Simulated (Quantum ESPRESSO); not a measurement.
## YN under uniaxial strain along [110]

How do the gap, the valleys and the masses of YN change under stress along [110]? The cell was relaxed beforehand at this level; its volume lies 1.3 % under that of the starting entry.

Calculated with Quantum ESPRESSO 7.5; DFT PBEsol, scalar-relativistic, plane waves, GBRV ultrasoft pseudopotentials.

## 1. Set-up

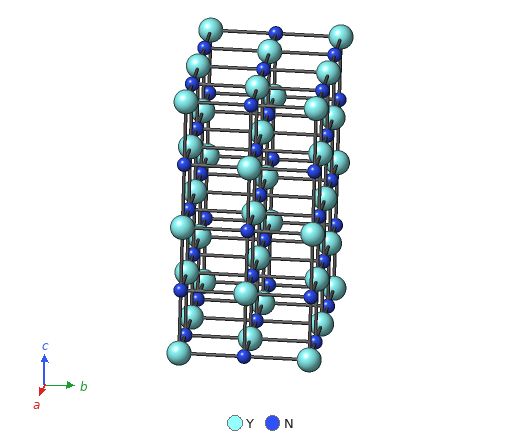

The starting structure, seen slightly off an axis (yttrium teal, nitrogen blue). 2×1×2 cells are drawn. This picture shows the conventional cell, with its axes. Some periodic images of atoms are drawn too.

## 2. Ground state

The ground state of the cell from which the strained cells are made.

Contents of scf.in:

```
 &control
    calculation='scf',
    prefix='x',
    outdir='./tmp',
    pseudo_dir='./pseudo',
    tprnfor=.true.,
    tstress=.true.,
 /
 &system
    ibrav=0,
    nat=2,
    ntyp=2,
    ecutwfc=45.0,
    ecutrho=270.0,
    occupations='smearing',
    smearing='gaussian',
    degauss=0.002,
 /
 &electrons
    conv_thr=1.0d-12,
    mixing_beta=0.7,
    electron_maxstep=100,
 /
ATOMIC_SPECIES
 Y      88.9058  Y.upf
 N      14.0070  N.upf
CELL_PARAMETERS angstrom
     0.000000000    2.428077386    2.428077386
     2.428077386    0.000000000    2.428077386
     2.428077386    2.428077386    0.000000000
ATOMIC_POSITIONS crystal
 Y      0.000000000   0.000000000   0.000000000
 N      0.500000000   0.500000000   0.500000000
K_POINTS automatic
 10 10 10 0 0 0
```

The run is started by

```console
$ OMP_NUM_THREADS=1 mpirun -n 4 pw.x -nk 4 -in scf.in > scf.out
```

The program printed:

```text
Program PWSCF v.7.5

     This program is part of the open-source Quantum ESPRESSO suite
     for quantum simulation of materials; please cite
         "P. Giannozzi et al., J. Phys.:Condens. Matter 21 395502 (2009);
         "P. Giannozzi et al., J. Phys.:Condens. Matter 29 465901 (2017);
         "P. Giannozzi et al., J. Chem. Phys. 152 154105 (2020);
     in publications or presentations arising from this work. More details at

[...]
Computing stress (Cartesian axis) and pressure

          total   stress  (Ry/bohr**3)                   (kbar)     P=        0.01
   0.00000005  -0.00000000  -0.00000000            0.01       -0.00       -0.00
  -0.00000000   0.00000005   0.00000000           -0.00        0.01        0.00
   0.00000000   0.00000000   0.00000005            0.00        0.00        0.01

     Writing all to output data dir ./tmp/x.save/ :
     XML data file, charge density, pseudopotentials, collected wavefunctions

   JOB DONE.
[key lines of the parts left out:]
!    total energy              =    -113.02073844 Ry
the Fermi energy is    12.3647 ev
convergence has been achieved in  19 iterations
```

Wall time 4.4 s (4 MPI ranks of AMD EPYC 9R14 (Zen 4), shared host); peak memory 0.08 GiB.

This step gave:

| Quantity | Value |
| --- | --- |
| free energy | -1537.7255 eV |
| energy per atom | -768.8627 eV |
| volume per atom | 14.31 Å³ |
| pressure | 0.001 GPa |
| gap on the ground-state mesh | 0.07490 eV |

The run ends at a pressure of 0.00 GPa.

## 3. Cell, strain +0 %

The unstrained member of the series.

scf.in: that of step 2 with these lines changed.

```diff
@@ -16,6 +16,6 @@
     smearing='gaussian',
-    degauss=0.002,
+    degauss=0.001,
  /
  &electrons
-    conv_thr=1.0d-12,
+    conv_thr=1.0d-10,
     mixing_beta=0.7,
```

The program printed:

```text
[banner, memory and clock lines left out]
Program PWSCF v.7.5

     Message from routine setup:
     using ibrav=0 with symmetry is DISCOURAGED, use correct ibrav instead

     G-vector sticks info

     bravais-lattice index     =            0
     lattice parameter (alat)  =       6.4890  a.u.
     unit-cell volume          =     193.2031 (a.u.)^3
     number of atoms/cell      =            2
     number of atomic types    =            2
[...]
Total force =     0.000000     Total SCF correction =     0.000000

     Computing stress (Cartesian axis) and pressure

          total   stress  (Ry/bohr**3)                   (kbar)     P=        0.01
   0.00000006  -0.00000000  -0.00000000            0.01       -0.00       -0.00
  -0.00000000   0.00000006   0.00000000           -0.00        0.01        0.00
  -0.00000000   0.00000000   0.00000006           -0.00        0.00        0.01

     XML data file, charge density, pseudopotentials, collected wavefunctions
[key lines of the parts left out:]
!    total energy              =    -113.02073827 Ry
the Fermi energy is    12.3649 ev
convergence has been achieved in  12 iterations
```

Elapsed: 3.5 s, on 4 MPI ranks; peak memory 0.08 GiB; 13 s of CPU time.

The pressure is 0.00 GPa.

The run ends at a pressure of 0.00 GPa.

## 4. Band edges, strain +0 %

The curvature is taken from levels at small steps around each extremum, in 13 directions and at two step lengths.

Contents of bands.in:

```
 &control
  verbosity = 'high'
    calculation='bands',
    prefix='x',
    outdir='./tmp',
    pseudo_dir='./pseudo',
 /
 &system
  nbnd = 16
    ibrav=0,
    nat=2,
    ntyp=2,
    ecutwfc=45.0,
    ecutrho=270.0,
    occupations='smearing',
    smearing='gaussian',
    degauss=0.001,
 /
 &electrons
  diago_full_acc = .true.
  diago_thr_init = 1.0d-9
    conv_thr=1.0d-10,
    mixing_beta=0.7,
    electron_maxstep=100,
 /
ATOMIC_SPECIES
 Y      88.9058  Y.upf
 N      14.0070  N.upf
CELL_PARAMETERS angstrom
     0.000000000    2.428077386    2.428077386
     2.428077386    0.000000000    2.428077386
     2.428077386    2.428077386    0.000000000
ATOMIC_POSITIONS crystal
 Y      0.000000000   0.000000000   0.000000000
 N      0.500000000   0.500000000   0.500000000
K_POINTS crystal
 159
   0.000000000 -0.500000000 -0.500000000 1
   0.000000000 -0.484542379 -0.484542379 1
   0.015457621 -0.500000000 -0.484542379 1
   0.015457621 -0.484542379 -0.500000000 1
   0.010930188 -0.489069812 -0.478139623 1
  -0.010930188 -0.489069812 -0.500000000 1
   0.010930188 -0.478139623 -0.489069812 1
  -0.010930188 -0.500000000 -0.489069812 1
      [... 151 more points cut here ...]
```

The run is started by

```console
$ OMP_NUM_THREADS=1 mpirun -n 4 pw.x -nk 4 -in bands.in > bands.out
```

The program printed:

```text
[banner, memory and clock lines left out]
Program PWSCF v.7.5

     Atomic positions and unit cell read from directory:
     ./tmp/x.save/

     Message from routine setup:
     using ibrav=0 with symmetry is DISCOURAGED, use correct ibrav instead

     G-vector sticks info

     bravais-lattice index     =            0
     lattice parameter (alat)  =       6.4890  a.u.
     unit-cell volume          =     193.2031 (a.u.)^3
     number of atoms/cell      =            2
     number of atomic types    =            2
     number of electrons       =        16.00
[...]
k =-0.6852-0.0000 0.0000 (   982 PWs)   bands (ev):

   -28.0830  -8.8462  -8.2735  -8.2735  -0.1287  10.8410  11.9510  11.9510
[...]
k =-0.7071 0.0219 0.0000 (   982 PWs)   bands (ev):

[...]
k =-0.7071 0.0000 0.0219 (   982 PWs)   bands (ev):

[...]
[... levels at further points cut ...]
          k =-0.6819-0.0252-0.0252 (   983 PWs)   bands (ev):

   -28.0831  -8.8424  -8.2815  -8.2711  -0.1148  10.8332  11.8082  11.9220
    12.5549  19.3707  19.8015  20.3683  20.4173  22.7455  24.0240  28.8544

     XML data file, pseudopotentials, collected wavefunctions
```

It took 6.2 s on 4 MPI ranks; peak memory 0.08 GiB; 24 s of CPU time.

Principal masses from central differences at 0.008 and 0.03 1/Å; none where several bands meet, where no mass tensor could be fitted or where the gap at the point is too small for a parabola; 0.04 and 0.08 1/Å away from Γ, extrapolated to zero step, since the plane-wave count jumps with k. Band extrema:

```
      band  point  k1    k2    k3  valleys in the zone  degeneracy  E - E_VBM (eV)  direct gap there (eV)  m1 (m_e)  m2 (m_e)  m3 (m_e)  DOS mass of one valley (m_e)  conductivity mass (m_e)  non-parabolicity (1/eV)
conduction      X   0  -0.5  -0.5                    3           1          0.0748                 0.4497    0.0887    0.0887      1.02                           0.2                    0.127                      1.1
   valence      Γ   0     0     0                    1           3               0                  3.129         -         -         -                             -                        -                        -
   valence      X   0  -0.5  -0.5                    3           2         -0.3749                 0.4497         -         -         -                             -                        -                        -
```

The gap is 0.075 eV. Spin–orbit coupling, left out, would remix the top valence bands.

## 5. Cell, strain -0.5 %

The strain along the axis is imposed. The two axes across it are adjusted in a few runs until their stresses vanish, with the ions relaxed where symmetry leaves them free; the last run is shown.

The cell differs from the one that the last finished run ended in (c 3.434 → 3.417 Å; other edges change by under 0.2 %).

scf.in: that of step 3 with these lines changed.

```diff
@@ -27,5 +27,5 @@
 CELL_PARAMETERS angstrom
-     0.000000000    2.428077386    2.428077386
-     2.428077386    0.000000000    2.428077386
-     2.428077386    2.428077386    0.000000000
+    -0.007457025    2.423394024    2.430415125
+     2.423394024   -0.007457025    2.430415125
+     2.415936999    2.415936999    0.000000000
 ATOMIC_POSITIONS crystal
```

The run is started by

```console
$ OMP_NUM_THREADS=1 mpirun -n 4 pw.x -nk 4 -in scf.in > scf.out
```

The program printed:

```text
[banner, memory and clock lines left out]
Program PWSCF v.7.5

     Message from routine setup:
     using ibrav=0 with symmetry is DISCOURAGED, use correct ibrav instead

     G-vector sticks info

     bravais-lattice index     =            0
     lattice parameter (alat)  =       6.4859  a.u.
     unit-cell volume          =     192.6420 (a.u.)^3
     number of atoms/cell      =            2
     number of atomic types    =            2
[...]
Total force =     0.000000     Total SCF correction =     0.000000

     Computing stress (Cartesian axis) and pressure

          total   stress  (Ry/bohr**3)                   (kbar)     P=        5.05
   0.00005212   0.00005322  -0.00000000            7.67        7.83       -0.00
   0.00005322   0.00005212  -0.00000000            7.83        7.67       -0.00
   0.00000000   0.00000000  -0.00000116            0.00        0.00       -0.17

     XML data file, charge density, pseudopotentials, collected wavefunctions
[key lines of the parts left out:]
!    total energy              =    -113.02068507 Ry
the Fermi energy is    12.4103 ev
convergence has been achieved in  12 iterations
```

It took 7.7 s on 4 MPI ranks; peak memory 0.21 GiB; 30 s of CPU time.

With a free strain of +0.11 % and +0.10 %, built into this cell, the stress on the free axes is gone.

## 6. Band edges, strain -0.5 %

Contents of bands.in:

```
 &control
  verbosity = 'high'
    calculation='bands',
    prefix='x',
    outdir='./tmp',
    pseudo_dir='./pseudo',
 /
 &system
  nbnd = 16
    ibrav=0,
    nat=2,
    ntyp=2,
    ecutwfc=45.0,
    ecutrho=270.0,
    occupations='smearing',
    smearing='gaussian',
    degauss=0.001,
 /
 &electrons
  diago_full_acc = .true.
  diago_thr_init = 1.0d-9
    conv_thr=1.0d-10,
    mixing_beta=0.7,
    electron_maxstep=100,
 /
ATOMIC_SPECIES
 Y      88.9058  Y.upf
 N      14.0070  N.upf
CELL_PARAMETERS angstrom
    -0.007457025    2.423394024    2.430415125
     2.423394024   -0.007457025    2.430415125
     2.415936999    2.415936999    0.000000000
ATOMIC_POSITIONS crystal
 Y      0.000000000   0.000000000   0.000000000
 N      0.500000000   0.500000000   0.500000000
K_POINTS crystal
 159
   0.000000000  0.500000000  0.500000000 1
  -0.000047473  0.515427806  0.515380333 1
   0.015427806  0.499952527  0.515380333 1
   0.015472503  0.515472503  0.500000000 1
   0.010875537  0.510875537  0.521751075 1
  -0.010942674  0.510942674  0.500000000 1
   0.010907144  0.521849818  0.510875537 1
  -0.010974280  0.499968394  0.510875537 1
      [... 151 more points cut here ...]
```

The run is started by

```console
$ OMP_NUM_THREADS=1 mpirun -n 4 pw.x -nk 4 -in bands.in > bands.out
```

The program printed:

```text
[banner, memory and clock lines left out]
Program PWSCF v.7.5

     Atomic positions and unit cell read from directory:
     ./tmp/x.save/

     Message from routine setup:
     using ibrav=0 with symmetry is DISCOURAGED, use correct ibrav instead

     G-vector sticks info

     bravais-lattice index     =            0
     lattice parameter (alat)  =       6.4859  a.u.
     unit-cell volume          =     192.6420 (a.u.)^3
     number of atoms/cell      =            2
     number of atomic types    =            2
     number of electrons       =        16.00
[...]
k = 0.7300 0.0022 0.0000 (   982 PWs)   bands (ev):

   -28.0261  -8.7987  -8.2241  -8.2201  -0.0959  10.8981  11.9842  11.9999
[...]
k = 0.7081 0.0240 0.0000 (   982 PWs)   bands (ev):

[...]
k = 0.7081 0.0022 0.0218 (   982 PWs)   bands (ev):

[...]
[... levels at further points cut ...]
          k = 0.0095-0.0095-0.0095 (   950 PWs)   bands (ev):

   -28.2046  -7.8653  -7.8627  -7.8582  -0.5107  12.3470  12.3531  12.3803
    15.4734  15.4867  15.5564  16.6951  17.5644  17.5998  23.1517  36.0250

     XML data file, pseudopotentials, collected wavefunctions
```

It took 6.8 s on 4 MPI ranks; peak memory 0.21 GiB; 26 s of CPU time.

Principal masses from central differences at 0.008 and 0.03 1/Å; none where several bands meet, where no mass tensor could be fitted or where the gap at the point is too small for a parabola; 0.04 and 0.08 1/Å away from Γ, extrapolated to zero step, since the plane-wave count jumps with k; none for the valence maximum, since another band lies close below it and the curvature changes within a few kT or between the two step lengths. Band extrema:

```
      band  point   k1   k2   k3  valleys in the zone  degeneracy  E - E_VBM (eV)  direct gap there (eV)  m1 (m_e)  m2 (m_e)  m3 (m_e)  DOS mass of one valley (m_e)  conductivity mass (m_e)  non-parabolicity (1/eV)
conduction      X    0  0.5  0.5                    2           1          0.0482                 0.4341    0.0871     0.088      1.01                         0.198                    0.126                      1.1
conduction      X  0.5  0.5    0                    1           1          0.0564                 0.4228    0.0847    0.0895      1.01                         0.197                    0.125                      1.1
   valence      Γ    0    0    0                    1           1               0                  3.083         -         -         -                             -                        -                        -
```

The gap is 0.048 eV, -27 meV against the first member of the series.

## 7. Cell, strain +0.5 %

The cell differs from the one that the last finished run ended in (c 3.417 → 3.451 Å, α 60.1 → 59.9°, β 60.1 → 59.9°, γ 60.1 → 59.9°; other edges change by under 0.2 %).

scf.in: that of step 5 with these lines changed.

```diff
@@ -27,5 +27,5 @@
 CELL_PARAMETERS angstrom
-    -0.007457025    2.423394024    2.430415125
-     2.423394024   -0.007457025    2.430415125
-     2.415936999    2.415936999    0.000000000
+     0.007343752    2.432874021    2.425799919
+     2.432874021    0.007343752    2.425799919
+     2.440217773    2.440217773    0.000000000
 ATOMIC_POSITIONS crystal
```

The run is started by

```console
$ OMP_NUM_THREADS=1 mpirun -n 4 pw.x -nk 4 -in scf.in > scf.out
```

The program printed:

```text
[banner, memory and clock lines left out]
Program PWSCF v.7.5

     Message from routine setup:
     using ibrav=0 with symmetry is DISCOURAGED, use correct ibrav instead

     G-vector sticks info

     bravais-lattice index     =            0
     lattice parameter (alat)  =       6.4924  a.u.
     unit-cell volume          =     193.7835 (a.u.)^3
     number of atoms/cell      =            2
     number of atomic types    =            2
[...]
Total force =     0.000000     Total SCF correction =     0.000000

     Computing stress (Cartesian axis) and pressure

          total   stress  (Ry/bohr**3)                   (kbar)     P=       -5.07
  -0.00005168  -0.00005172  -0.00000000           -7.60       -7.61       -0.00
  -0.00005172  -0.00005168  -0.00000000           -7.61       -7.60       -0.00
  -0.00000000  -0.00000000   0.00000003           -0.00       -0.00        0.00

     XML data file, charge density, pseudopotentials, collected wavefunctions
[key lines of the parts left out:]
!    total energy              =    -113.02069124 Ry
the Fermi energy is    12.3271 ev
convergence has been achieved in  12 iterations
```

Run time: 8 s. Hardware: 4 MPI ranks; peak memory 0.21 GiB.

With a free strain of -0.10 % and -0.09 %, built into this cell, the stress on the free axes is gone.

## 8. Band edges, strain +0.5 %

Contents of bands.in:

```
 &control
  verbosity = 'high'
    calculation='bands',
    prefix='x',
    outdir='./tmp',
    pseudo_dir='./pseudo',
 /
 &system
  nbnd = 16
    ibrav=0,
    nat=2,
    ntyp=2,
    ecutwfc=45.0,
    ecutrho=270.0,
    occupations='smearing',
    smearing='gaussian',
    degauss=0.001,
 /
 &electrons
  diago_full_acc = .true.
  diago_thr_init = 1.0d-9
    conv_thr=1.0d-10,
    mixing_beta=0.7,
    electron_maxstep=100,
 /
ATOMIC_SPECIES
 Y      88.9058  Y.upf
 N      14.0070  N.upf
CELL_PARAMETERS angstrom
     0.007343752    2.432874021    2.425799919
     2.432874021    0.007343752    2.425799919
     2.440217773    2.440217773    0.000000000
ATOMIC_POSITIONS crystal
 Y      0.000000000   0.000000000   0.000000000
 N      0.500000000   0.500000000   0.500000000
K_POINTS crystal
 159
   0.000000000  0.500000000  0.500000000 1
   0.000046752  0.515488157  0.515534909 1
   0.015488157  0.500046752  0.515534909 1
   0.015443122  0.515443122  0.500000000 1
   0.010984839  0.510984839  0.521969679 1
  -0.010918722  0.510918722  0.500000000 1
   0.010952995  0.521871717  0.510984839 1
  -0.010886878  0.500031845  0.510984839 1
      [... 151 more points cut here ...]
```

The run is started by

```console
$ OMP_NUM_THREADS=1 mpirun -n 4 pw.x -nk 4 -in bands.in > bands.out
```

The program printed:

```text
[banner, memory and clock lines left out]
Program PWSCF v.7.5

     Atomic positions and unit cell read from directory:
     ./tmp/x.save/

     Message from routine setup:
     using ibrav=0 with symmetry is DISCOURAGED, use correct ibrav instead

     G-vector sticks info

     bravais-lattice index     =            0
     lattice parameter (alat)  =       6.4924  a.u.
     unit-cell volume          =     193.7835 (a.u.)^3
     number of atoms/cell      =            2
     number of atomic types    =            2
     number of electrons       =        16.00
[...]
k = 0.7280-0.0021 0.0000 (   983 PWs)   bands (ev):

   -28.1418  -8.8959  -8.3286  -8.3246  -0.1621  10.7826  11.9011  11.9169
[...]
k = 0.7061 0.0197 0.0000 (   983 PWs)   bands (ev):

[...]
k = 0.7061-0.0021 0.0219 (   982 PWs)   bands (ev):

[...]
[... levels at further points cut ...]
          k = 0.0095-0.0095-0.0095 (   956 PWs)   bands (ev):

   -28.3145  -7.9792  -7.9775  -7.9751  -0.5811  12.2599  12.2798  12.2864
    15.3655  15.4279  15.4425  16.5556  17.4534  17.4936  23.0489  35.8561

     XML data file, pseudopotentials, collected wavefunctions
```

Elapsed: 6.8 s, on 4 MPI ranks; peak memory 0.21 GiB.

Principal masses from central differences at 0.008 and 0.03 1/Å; none where several bands meet, where no mass tensor could be fitted or where the gap at the point is too small for a parabola; 0.04 and 0.08 1/Å away from Γ, extrapolated to zero step, since the plane-wave count jumps with k. Band extrema:

```
      band  point   k1   k2   k3  valleys in the zone  degeneracy  E - E_VBM (eV)  direct gap there (eV)  m1 (m_e)  m2 (m_e)  m3 (m_e)  DOS mass of one valley (m_e)  conductivity mass (m_e)  non-parabolicity (1/eV)
conduction      X    0  0.5  0.5                    2           1           0.074                 0.4494    0.0893    0.0902      1.03                         0.203                    0.129                      1.1
conduction      X  0.5  0.5    0                    1           1          0.0655                 0.4425    0.0878    0.0926      1.03                         0.203                     0.13                      1.1
   valence      Γ    0    0    0                    1           2               0                  3.067         -         -         -                             -                        -                        -
```

The gap is 0.066 eV, -9 meV against the first member of the series.

(Part 1 of 3 ends here.)

[Launcher and loader lines and one remark on files are left out of these logs.]

[Logs are printed without paths, hosts, clocks, repeated set-up lines and the standing remarks that a program may print on its own settings, such as how far it seeks lower states.]

[Hosts, paths, dates, database ids (printed as entryN), source tags and the programs' standing remarks are cut or masked in the printed files.]
